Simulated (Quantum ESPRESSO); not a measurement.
# Energy-loss spectra of TlBr at finite momentum, part 2 of 2

What would EELS show for TlBr at finite q?

Quantum ESPRESSO 7.5; DFT, PBE, plane waves with norm-conserving potentials (PseudoDojo), scalar-relativistic, Liouville-Lanczos linear response at finite momentum transfer.

So far. Step 2 (Ground state): There is a gap, 1.86 eV on this mesh (points off the mesh can give less).

### Step 4. Loss function, TDDFT (continued)

|q| = 0.30 Å⁻¹. The momentum lies along (1.00, 0.00, 0.00); sum at mesh points, not converged in k. Table of loss function −Im 1/ε(q,E), q = 0.30 Å⁻¹ by energy loss; read off at these points:

| energy loss (eV) | loss function −Im 1/ε(q,E), q = 0.30 Å⁻¹ |
| --- | --- |
| 0.0 | 0 |
| 5.0 | 0.0457 |
| 10.0 | 0.551 |
| 15.0 | 0.891 |
| 17.0 | 0.983 |
| 20.0 | 0.787 |
| 25.0 | 0.552 |
| 30.0 | 0.453 |
| 35.0 | 0.301 |
| 40.0 | 0.204 |

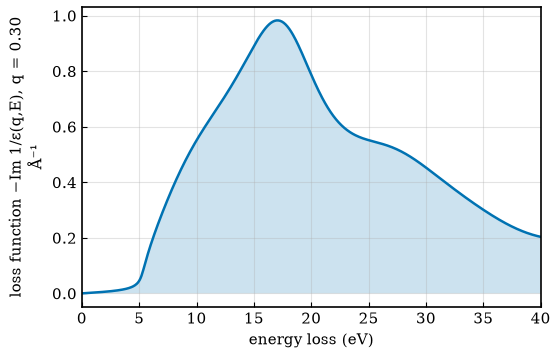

Loss function −Im 1/ε(q,E), q = 0.30 Å⁻¹, plotted against energy loss.

The loss function −Im 1/ε(q,E), q = 0.30 Å⁻¹ has its highest peak at 17.0 eV.

### Step 5. Loss function, RPA

Contents of eels.in:

```
&lr_input
  prefix = 'x'
  outdir = './tmp'
  restart = .false.
/
&lr_control
  calculator = 'lanczos'
  itermax = 300
  q1 = 0.19003
  q2 = 0.0
  q3 = 0.0
  approximation = 'RPA_with_CLFE'
  pseudo_hermitian = .true.
/
```

Contents of spectrum.in:

```
&lr_input
  prefix = 'x'
  outdir = './tmp'
  eels = .true.
  itermax0 = 300
  itermax = 20000
  extrapolation = 'osc'
  epsil = 0.02205
  units = 1
  start = 0.0
  end = 40
  increment = 0.08
/
```

Launch:

```bash
mpirun -n 4 turbo_eels.x -nk 4 -in eels.in
turbo_spectrum.x -in spectrum.in
```

The program printed:

```text
[banner, memory and clock lines left out]

     IMPORTANT: XC functional enforced from input :
     Exchange-correlation= PBE
                           (   1   4   3   4   0   0   0)
     Any further DFT definition will be discarded

     G-vector sticks info

     I. Timrov, N. Vast, R. Gebauer, and S. Baroni,
     Electron energy loss and inelastic x-ray scattering cross sections
     from time-dependent density-functional perturbation theory
     Phys. Rev. B 88, 064301 (2013); ibid. 91, 139901 (2015).

     I. Timrov, N. Vast, R. Gebauer, and S. Baroni,
[...]
Lanczos iteration:    299
     alpha(00000299)=  0.000000
     beta (00000299)= 34.899414
     gamma(00000299)= 34.899414
     z1=       1  0.000000000000000E+00  0.000000000000000E+00

     Lanczos iteration:    300
     alpha(00000300)=  0.000000
     beta (00000300)= 35.364197
     gamma(00000300)= 35.364197
     z1=       1 -0.655246058772046E-02  0.845316608255430E-16
     End of Lanczos iterations

     Finished linear response calculation...

                                        0.00s GPU  (     150 calls)
                                        0.00s GPU  (    2250 calls)

     US routines

     EELS routines
                                        0.00s GPU  (     150 calls)
```

It took 3.2 min on 4 MPI ranks of Arm Neoverse V1, shared host; peak memory 0.18 GiB.

Read-outs, printed or worked out from the files:

* f-sum rule violated by: 45.63 %
* centre of weight of the strongest loss peak in the window: 17.30 eV

|q| = 0.30 Å⁻¹. The momentum lies along (1.00, 0.00, 0.00); sum at mesh points, not converged in k. The loss function −Im 1/ε(q,E), q = 0.30 Å⁻¹ by energy loss; read off at these points:

| energy loss (eV) | loss function −Im 1/ε(q,E), q = 0.30 Å⁻¹ |
| --- | --- |
| 0.0 | 0 |
| 2.0 | 0.00585 |
| 4.0 | 0.0180 |
| 6.0 | 0.180 |
| 8.0 | 0.407 |
| 10.0 | 0.566 |
| 12.0 | 0.681 |
| 14.0 | 0.794 |
| 16.0 | 0.886 |
| 16.6 | 0.893 |
| 18.0 | 0.851 |
| 20.0 | 0.705 |
| 22.0 | 0.594 |
| 24.0 | 0.554 |
| 26.0 | 0.540 |
| 28.0 | 0.502 |
| 30.0 | 0.441 |
| 32.0 | 0.378 |
| 34.0 | 0.325 |
| 36.0 | 0.276 |
| 38.0 | 0.233 |
| 40.0 | 0.202 |

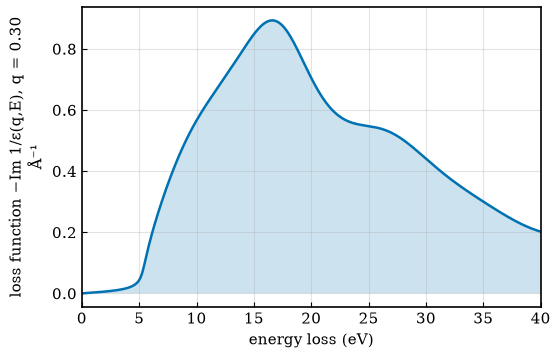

Loss function −Im 1/ε(q,E), q = 0.30 Å⁻¹ against energy loss.

The centre of weight of the strongest loss peak goes from 17.2 to 17.3 eV, at about the same cost.

### Step 6. Outcome

```yaml
centre_of_weight_of_the_strongest_loss_peak_in_the_window: 17.2 eV
centre_of_weight_of_the_strongest_loss_peak_in_the_window: 17.3 eV
```

In words: The centre of weight of the loss peak changes by under 1 % in “loss function, RPA”. At q = 0.30 Å⁻¹ the loss function has distinct maxima near 17.1 eV. Heights and fine structure depend on the k-mesh and the broadening typed, and on the length of the Lanczos chain. Spin-orbit coupling is left out although heavy atoms are present. The window ends at 40 eV, and stronger loss can lie above it. Excitons are missing, and the PBE gap shifts the onset of loss.

[Machine, clock, banner and «Message from routine» lines are left out of the logs.]

[Logs are printed without paths, hosts, clocks, repeated set-up lines and the standing remarks that a program may print on its own settings, such as how far it seeks lower states.]

[Hosts, paths, dates, database ids (printed as entryN), source tags and the programs' standing remarks are cut or masked in the printed files.]
